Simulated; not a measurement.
# AlP+ (quartet): correlated methods under varied settings

What do other methods and options give for AlP+ (quartet) at this geometry, and how long do they take?

Program: an electronic-structure code, Gaussian basis. Level of theory: the settings change from run to run. These are calculated values, not measurements.

26 further runs of the same task are left out: 6 for a known fault of the program, 9 that didn't finish, 11 set aside as unsound or not needed.

**1. What is computed**

The geometry is a PBE0/def2-TZVP stationary point (not a proven minimum) of the parent state, kept for this charge and spin.

2 atoms, charge 1, spin multiplicity 4.

Atoms are counted from 1 here; the program's logs count them from 0.

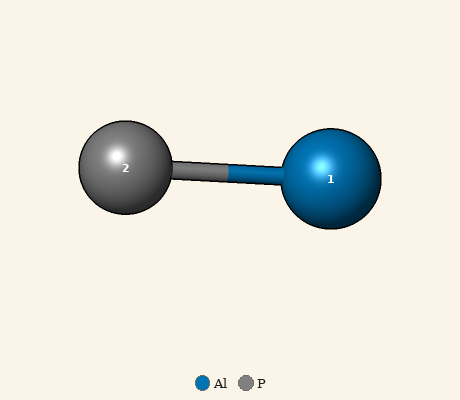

The structure; aluminium blue, phosphorus grey; atoms are numbered from 1 in the order of the file.

As a file:

```csv
atom,x (Å),y (Å),z (Å)
Al1,0.0000,0.0000,0.0000
P2,0.0000,0.0000,2.2080
```

**2. HF/6-31G***

in.yaml

```yaml
crystal:
  periodic: [false, false, false]
  atoms:
    - {symbol: Al, position_ang: [0.000000, 0.000000, 0.000000]}
    - {symbol: P, position_ang: [0.000000, 0.000000, 2.208000]}
basis:
  gaussian: {orbitals: "6-31G*", fitting: {mean_field: def2-universal-jkfit}}
total_charge: 1
magnetization: {spin_polarized: false, initial_magnetization: 3}
hamiltonian: {xc: hf}
scf: {lower_state_search: light}
output: {orbitals: {seedname: orbitals}}
```

Command:

```bash
$ dft run in.yaml --threads 1 --pin off --events-out ev --progress --plain --max-ram 2393MiB
```

Output:

```text
Functional definition: HF
  name "HF"
  cite "Fock, Z. Phys. 61, 126 (1930) doi:10.1007/BF01340294"
  parent pbe
  exchange = exact_x
  correlation = 0
256 factors; integrals over basis functions are off by at most 4.4e-2 eV
mean field evaluation 1: about -15845.1774 eV, gradient 8.7e0 eV
mean field evaluation 2: about -15845.5368 eV, gradient 4.7e0 eV
mean field evaluation 4: about -15845.7676 eV, gradient 4.0e-1 eV
mean field evaluation 8: about -15845.7805 eV, gradient 1.4e-5 eV
mean field -15845.78050503 eV, -582.3216929041 hartree, gradient 1.4e-5 eV, S^2 3.750000; 0 other end points of the search recorded, 0 dependent functions left out
reference -15845.78050503 eV, -582.3216929041 hartree; 15, 12 occupied and 23, 26 virtual orbitals, 256 factors
Total energy: -15845.78050503 eV, -582.3216929041 hartree
```

It took 0.15 s on 1 thread of Arm Neoverse V2, shared host.

**3. CISD/6-31G***

in.yaml: that of step 2 with these lines changed.

```diff
@@ -9,4 +9,2 @@
 magnetization: {spin_polarized: false, initial_magnetization: 3}
-hamiltonian: {xc: hf}
-scf: {lower_state_search: light}
-output: {orbitals: {seedname: orbitals}}
+correlation: {active_space: {ras: {orbitals: [2, 3, 23], electrons: 7, max_holes: 2, max_particles: 2}, fixed_orbitals: true}}
```

Same command.

Output:

```text
Functional definition: HF
  name "HF"
  cite "Fock, Z. Phys. 61, 126 (1930) doi:10.1007/BF01340294"
  parent pbe
  exchange = exact_x
  correlation = 0
256 factors; integrals over basis functions are off by at most 4.4e-2 eV
mean field evaluation 1: about -15845.1774 eV, gradient 8.7e0 eV
mean field evaluation 2: about -15845.5368 eV, gradient 4.7e0 eV
mean field evaluation 4: about -15845.7676 eV, gradient 4.0e-1 eV
mean field evaluation 8: about -15845.7805 eV, gradient 7.5e-7 eV
mean field -15845.78050503 eV, -582.3216929041 hartree, gradient 7.5e-7 eV, S^2 3.750000; 0 other end points of the search recorded, 0 dependent functions left out
reference -15845.78050503 eV, -582.3216929041 hartree; 15, 12 occupied and 23, 26 virtual orbitals, 256 factors
state -15849.14265211 eV, -582.4452495305 hartree
Total energy: -15849.14265211 eV, -582.4452495305 hartree
```

Wall time 0.93 s (1 thread of Arm Neoverse V2, shared host).

From the report: 7,895 determinants.

**4. MRCISD+Q(5,8)/def2-SVP**

in.yaml

```yaml
crystal:
  periodic: [false, false, false]
  atoms:
    - {symbol: Al, position_ang: [0.000000, 0.000000, 0.000000]}
    - {symbol: P, position_ang: [0.000000, 0.000000, 2.208000]}
basis:
  gaussian: {orbitals: def2-SVP}
total_charge: 1
magnetization: {spin_polarized: false, initial_magnetization: 3}
correlation: {method: fic_mrcisd_q, electrons: outside_noble_gas, active_space: {window: {electrons: 5, orbitals: 8}}}
```

Same command.

Output (excerpt; [...] marks lines left out):

```text
Functional definition: HF
  name "HF"
  cite "Fock, Z. Phys. 61, 126 (1930) doi:10.1007/BF01340294"
  parent pbe
[...]
316 factors; integrals over basis functions are off by at most 1.2e-3 eV
[...]
mean field -15841.47511428 eV, -582.1634727123 hartree, gradient 1.5e-6 eV, S^2 3.750000; 0 other end points of the search recorded, 0 dependent functions left out
reference -15841.47511428 eV, -582.1634727123 hartree; 15, 12 occupied and 21, 24 virtual orbitals, 316 factors
state -15842.55466643 eV, -582.2031455221 hartree
contracted CI cycle   1: correlation 0.00000000 eV, 0.0000000000 hartree, residual 1.06e1 eV
contracted CI cycle   2: correlation -2.44120231 eV, -0.0897125303 hartree, residual 1.77e0 eV
contracted CI cycle   3: correlation -2.50535940 eV, -0.0920702596 hartree, residual 4.00e-1 eV
contracted CI cycle   4: correlation -2.50896636 eV, -0.0922028130 hartree, residual 1.28e-1 eV
contracted CI cycle   5: correlation -2.50934261 eV, -0.0922166402 hartree, residual 4.02e-2 eV
contracted CI cycle   6: correlation -2.50938105 eV, -0.0922180525 hartree, residual 1.31e-2 eV
contracted CI cycle   7: correlation -2.50938515 eV, -0.0922182032 hartree, residual 4.24e-3 eV
contracted CI cycle   8: correlation -2.50938558 eV, -0.0922182193 hartree, residual 1.27e-3 eV
state -15842.55466643 eV, -582.2031455221 hartree; corrected -15845.22051898 eV, -582.3011137962 hartree
Total energy: -15845.22051898 eV, -582.3011137962 hartree
```

Run time: 6 s. Hardware: 1 thread of Arm Neoverse V2, shared host.

From the report: 280 determinants; active occupations 1.92, 1.00, 0.99, 0.99, 0.03, 0.03, 0.03, 0.01.

**5. CCSDT(Q)/B on UHF/6-31++G****

in.yaml

```yaml
crystal:
  periodic: [false, false, false]
  atoms:
    - {symbol: Al, position_ang: [0.000000, 0.000000, 0.000000]}
    - {symbol: P, position_ang: [0.000000, 0.000000, 2.208000]}
basis:
  gaussian: {orbitals: "6-31++G**"}
total_charge: 1
magnetization: {spin_polarized: true, initial_magnetization: 3}
correlation: {method: ccsdt_q_b, electrons: outside_noble_gas}
```

Launched as before.

Output (excerpt; [...] marks lines left out):

```text
Functional definition: HF
  name "HF"
  cite "Fock, Z. Phys. 61, 126 (1930) doi:10.1007/BF01340294"
  parent pbe
[...]
673 factors; integrals over basis functions are off by at most 1.4e-7 eV
[...]
mean field -15845.97807216 eV, -582.3289533622 hartree, gradient 2.7e-6 eV, S^2 3.778088; 1 other end points of the search recorded, 0 dependent functions left out
determinant -15845.97807216 eV, -582.3289533622 hartree, with singles and doubles -15849.29554862 eV, -582.4508683735 hartree
determinant -15843.21838580 eV, -582.2275367591 hartree, with singles and doubles -15846.38497466 eV, -582.3439067533 hartree
10 core orbitals not correlated: weight in the atoms' cores, before any rotation towards them, 1.000 or more for the frozen orbitals, at most 0.000 for the correlated occupied ones
reference -15845.97807216 eV, -582.3289533622 hartree; 5, 2 occupied and 31, 34 virtual orbitals, 673 factors
second order -2.57428626 eV of doubles, -0.00000000 eV of singles
cycle   1  -3.05375839 eV  change   -4.8e-1 eV  update   7.9e-2
[...]
cycle  16  -3.47393864 eV  change    7.9e-8 eV  update   4.6e-7
perturbative correction -0.00703674 eV, -0.0002585955 hartree
Total energy: -15849.45904754 eV, -582.4568768479 hartree
```

Run time: 7.5 s. Hardware: 1 thread of Arm Neoverse V2, shared host.

From the report: ⟨S²⟩ of the determinant 3.778 (pure quartet: 3.75); correlation -3.4810 eV; T1 0.037; largest double amplitude 0.07.

**6. CISD/cc-pVTZ**

in.yaml

```yaml
crystal:
  periodic: [false, false, false]
  atoms:
    - {symbol: Al, position_ang: [0.000000, 0.000000, 0.000000]}
    - {symbol: P, position_ang: [0.000000, 0.000000, 2.208000]}
basis:
  gaussian: {orbitals: cc-pVTZ}
total_charge: 1
magnetization: {spin_polarized: false, initial_magnetization: 3}
correlation: {active_space: {ras: {orbitals: [2, 3, 53], electrons: 7, max_holes: 2, max_particles: 2}, fixed_orbitals: true}}
scf: {lower_state_search: light}
```

The command is unchanged.

Output:

```text
Functional definition: HF
  name "HF"
  cite "Fock, Z. Phys. 61, 126 (1930) doi:10.1007/BF01340294"
  parent pbe
  exchange = exact_x
  correlation = 0
417 factors; integrals over basis functions are off by at most 1.2e-3 eV
mean field evaluation 1: about -15846.5786 eV, gradient 9.8e0 eV
mean field evaluation 2: about -15846.5872 eV, gradient 9.8e0 eV
mean field evaluation 4: about -15847.1873 eV, gradient 1.4e0 eV
mean field evaluation 8: about -15847.2204 eV, gradient 2.0e-1 eV
mean field -15847.22465902 eV, -582.3747645844 hartree, gradient 9.6e-6 eV, S^2 3.750000; 0 other end points of the search recorded, 0 dependent functions left out
reference -15847.22465902 eV, -582.3747645844 hartree; 15, 12 occupied and 53, 56 virtual orbitals, 417 factors
state -15851.37040307 eV, -582.5271178682 hartree
Total energy: -15851.37040307 eV, -582.5271178682 hartree
```

Wall time 4.8 s (1 thread of Arm Neoverse V2, shared host).

From the report: 40,578 determinants.

**7. CCSD(T) on UHF/6-31G**

in.yaml

```yaml
crystal:
  periodic: [false, false, false]
  atoms:
    - {symbol: Al, position_ang: [0.000000, 0.000000, 0.000000]}
    - {symbol: P, position_ang: [0.000000, 0.000000, 2.208000]}
basis:
  gaussian: {orbitals: 6-31G}
total_charge: 1
magnetization: {spin_polarized: true, initial_magnetization: 3}
correlation: {method: ccsd_t, electrons: valence}
accuracy: high
scf: {lower_state_search: full}
output: {forces: true}
```

The command is unchanged.

Output (excerpt; [...] marks lines left out):

```text
Functional definition: HF
  name "HF"
  cite "Fock, Z. Phys. 61, 126 (1930) doi:10.1007/BF01340294"
  parent pbe
[...]
512 factors; integrals over basis functions are off by at most 2.8e-9 eV
[...]
mean field -15845.20977160 eV, -582.3007188375 hartree, gradient 2.0e-8 eV, S^2 3.786917; 8 other end points of the search recorded, 0 dependent functions left out
determinant -15845.20977160 eV, -582.3007188375 hartree, with singles and doubles -15846.83967095 eV, -582.3606165338 hartree
determinant -15842.39656685 eV, -582.1973354698 hartree, with singles and doubles -15844.09436750 eV, -582.2597284928 hartree
determinant -15840.21895714 eV, -582.1173097889 hartree, with singles and doubles -15840.94689874 eV, -582.1440611493 hartree
10 core orbitals not correlated: weight in the atoms' cores, before any rotation towards them, 1.000 or more for the frozen orbitals, at most 0.000 for the correlated occupied ones
reference -15845.20977160 eV, -582.3007188375 hartree; 5, 2 occupied and 11, 14 virtual orbitals, 512 factors
second order -1.07050034 eV of doubles, -0.00000000 eV of singles
cycle   1  -1.62952379 eV  change    3.8e-4 eV  update   4.3e-4
[...]
cycle  17  -1.62928149 eV  change  -9.3e-11 eV  update  4.3e-10
perturbative correction -0.03714478 eV, -0.0013650457 hartree
[...]
Total energy: -15846.87619788 eV, -582.3619588736 hartree
Atom 0 at     0.000000     0.000000     0.000000 Å, force     0.000000    -0.000000    -4.076209 eV/Å
Atom 1 at     0.000000     0.000000     2.208000 Å, force    -0.000000     0.000000     4.076209 eV/Å
Dipole moment:    -0.000000    -0.000000    -0.569125 e Å
```

Run time: 1.3 s. Hardware: 1 thread of Arm Neoverse V2, shared host.

From the report: ⟨S²⟩ of the determinant 3.787 (pure quartet: 3.75); correlation -1.6664 eV; T1 0.031; largest double amplitude 0.07.

**8. MRCISD+Q(7,7)/STO-3G**

in.yaml

```yaml
crystal:
  periodic: [false, false, false]
  atoms:
    - {symbol: Al, position_ang: [0.000000, 0.000000, 0.000000]}
    - {symbol: P, position_ang: [0.000000, 0.000000, 2.208000]}
basis:
  gaussian: {orbitals: STO-3G}
total_charge: 1
magnetization: {spin_polarized: false, initial_magnetization: 3}
hamiltonian: {pseudopotentials: {relativity: none}}
correlation: {method: fic_mrcisd_q, electrons: valence, active_space: {window: {electrons: 7, orbitals: 7}}}
```

The command is unchanged.

Output (excerpt; [...] marks lines left out):

```text
Functional definition: HF
  name "HF"
  cite "Fock, Z. Phys. 61, 126 (1930) doi:10.1007/BF01340294"
  parent pbe
[...]
186 factors; integrals over basis functions are off by at most 7.3e-6 eV
[...]
mean field -15666.98236618 eV, -575.7509824950 hartree, gradient 3.4e-6 eV, S^2 3.750000; 1 other end points of the search recorded, 0 dependent functions left out
reference -15666.98236618 eV, -575.7509824950 hartree; 15, 12 occupied and 3, 6 virtual orbitals, 186 factors
state -15668.01873945 eV, -575.7890685104 hartree
contracted CI cycle   1: correlation 0.00000000 eV, 0.0000000000 hartree, residual 2.59e0 eV
contracted CI cycle   2: correlation -0.32261042 eV, -0.0118557143 hartree, residual 1.02e0 eV
contracted CI cycle   3: correlation -0.36548373 eV, -0.0134312792 hartree, residual 2.47e-1 eV
contracted CI cycle   4: correlation -0.36755170 eV, -0.0135072760 hartree, residual 7.03e-2 eV
contracted CI cycle   5: correlation -0.36772867 eV, -0.0135137794 hartree, residual 1.86e-2 eV
contracted CI cycle   6: correlation -0.36773962 eV, -0.0135141819 hartree, residual 4.06e-3 eV
contracted CI cycle   7: correlation -0.36774035 eV, -0.0135142086 hartree, residual 1.15e-3 eV
state -15668.01873945 eV, -575.7890685104 hartree; corrected -15668.39553825 eV, -575.8029156108 hartree
Total energy: -15668.39553825 eV, -575.8029156108 hartree
```

Wall time 1.2 s (1 thread of Arm Neoverse V2, shared host).

From the report: 128 determinants; active occupations 1.99, 1.94, 1.00, 1.00, 1.00, 0.04, 0.03.

**9. CISD/def2-SVPD**

in.yaml

```yaml
crystal:
  periodic: [false, false, false]
  atoms:
    - {symbol: Al, position_ang: [0.000000, 0.000000, 0.000000]}
    - {symbol: P, position_ang: [0.000000, 0.000000, 2.208000]}
basis:
  gaussian: {orbitals: def2-SVPD}
total_charge: 1
magnetization: {spin_polarized: false, initial_magnetization: 3}
correlation: {active_space: {ras: {orbitals: [2, 3, 33], electrons: 7, max_holes: 2, max_particles: 2}, fixed_orbitals: true}}
```

The command is unchanged.

Output:

```text
Functional definition: HF
  name "HF"
  cite "Fock, Z. Phys. 61, 126 (1930) doi:10.1007/BF01340294"
  parent pbe
  exchange = exact_x
  correlation = 0
427 factors; integrals over basis functions are off by at most 8.6e-4 eV
mean field evaluation 1: about -15841.0409 eV, gradient 8.1e0 eV
mean field evaluation 2: about -15841.0620 eV, gradient 8.1e0 eV
mean field evaluation 4: about -15841.5893 eV, gradient 1.2e0 eV
mean field evaluation 8: about -15841.6311 eV, gradient 1.3e-1 eV
mean field evaluation 16: about -15841.6328 eV, gradient 1.3e-6 eV
mean field -15841.63283644 eV, -582.1692688947 hartree, gradient 1.3e-6 eV, S^2 3.750000; 0 other end points of the search recorded, 0 dependent functions left out
reference -15841.63283644 eV, -582.1692688947 hartree; 15, 12 occupied and 33, 36 virtual orbitals, 427 factors
state -15845.20173961 eV, -582.3004236673 hartree
Total energy: -15845.20173961 eV, -582.3004236673 hartree
```

Run time: 1.8 s. Hardware: 1 thread of Arm Neoverse V2, shared host.

From the report: 15,978 determinants.

**10. CCSDT(Q)/B/def2-SVP**

in.yaml

```yaml
crystal:
  periodic: [false, false, false]
  atoms:
    - {symbol: Al, position_ang: [0.000000, 0.000000, 0.000000]}
    - {symbol: P, position_ang: [0.000000, 0.000000, 2.208000]}
basis:
  gaussian: {orbitals: def2-SVP}
total_charge: 1
magnetization: {spin_polarized: true, initial_magnetization: 3}
hamiltonian: {xc: {name: PBE}}
correlation: {method: ccsdt_q_b, electrons: outside_noble_gas, diis_vectors: 4}
scf: {omitted_lower_state_checks: [cluster_reference]}
output: {forces: true}
```

Launched as before.

Output (excerpt; [...] marks lines left out):

```text
Functional definition: PBE
  name "PBE"
  cite "Perdew, Burke & Ernzerhof, Phys. Rev. Lett. 77, 3865 (1996) doi:10.1103/PhysRevLett.77.3865"
  parent pbe
[...]
527 factors; integrals over basis functions are off by at most 1.2e-7 eV
[...]
mean field -15862.37022830 eV, -582.9313539894 hartree, gradient 1.2e-6 eV, S^2 3.753074; 1 other end points of the search recorded, 0 dependent functions left out
10 core orbitals not correlated: weight in the atoms' cores, before any rotation towards them, 1.000 or more for the frozen orbitals, at most 0.000 for the correlated occupied ones
reference -15841.24506653 eV, -582.1550186136 hartree; 5, 2 occupied and 21, 24 virtual orbitals, 527 factors
second order -2.91360052 eV of doubles, -0.16181558 eV of singles
cycle   1  -3.46121557 eV  change   -3.9e-1 eV  update   7.2e-2
[...]
cycle  18  -3.80897602 eV  change   -1.4e-7 eV  update   3.2e-7
perturbative correction -0.00894469 eV, -0.0003287114 hartree
[...]
Total energy: -15845.06298725 eV, -582.2953246120 hartree
Atom 0 at     0.000000     0.000000     0.000000 Å, force    -0.000000    -0.000000    -2.536692 eV/Å
Atom 1 at     0.000000     0.000000     2.208000 Å, force     0.000000    -0.000000     2.536692 eV/Å
Dipole moment:    -0.000000    -0.000000    -0.561177 e Å
Checks for a lower state left out: cluster_reference
```

Run time: 16 s. Hardware: 1 thread of Arm Neoverse V2, shared host; peak memory 0.29 GiB.

From the report: ⟨S²⟩ of the determinant 3.753 (pure quartet: 3.75); correlation -3.8179 eV; T1 0.020; largest double amplitude 0.08. The orbitals are Kohn-Sham ones, so correlation energy and T1 don't compare with those on Hartree-Fock orbitals.

**11. All runs side by side**

Where basis and cores are those of an earlier UCCSDT(Q)/cc-pVTZ run (-15851.7747 eV), and the state is the same kind, the miss against it is given.

```csv
level,correlated,functions,energy (eV),from UCCSDT(Q) (meV),time
HF/6-31G*,,38,-15845.7805,,0.15 s
CISD/6-31G*,outside noble gas,38,-15849.1427,,0.93 s
"MRCISD+Q(5,8)/def2-SVP",outside noble gas,36,-15845.2205,,6 s
CCSDT(Q)/B on UHF/6-31++G**,outside noble gas,46,-15849.4590,,7.5 s
CISD/cc-pVTZ,outside noble gas,68,-15851.3704,404.3,4.8 s
CCSD(T) on UHF/6-31G,valence,26,-15846.8762,,1.3 s
"MRCISD+Q(7,7)/STO-3G",valence,18,-15668.3955,,1.2 s
CISD/def2-SVPD,outside noble gas,48,-15845.2017,,1.8 s
CCSDT(Q)/B/def2-SVP (on PBE orbitals),outside noble gas,36,-15845.0630,,16 s
```

**12. Summary of results**

| quantity | value |
| --- | --- |
| runs | 9 |
| quickest | HF/6-31G*, 0.15 s |
| slowest | CCSDT(Q)/B/def2-SVP (on PBE orbitals), 16 s |

In words: Total energies in different bases, with other cores or another treatment of relativity can't be set against each other. CCSDT(Q)/B/def2-SVP (on PBE orbitals) took 107 times as long as HF/6-31G*; the jobs differ in more than the method.
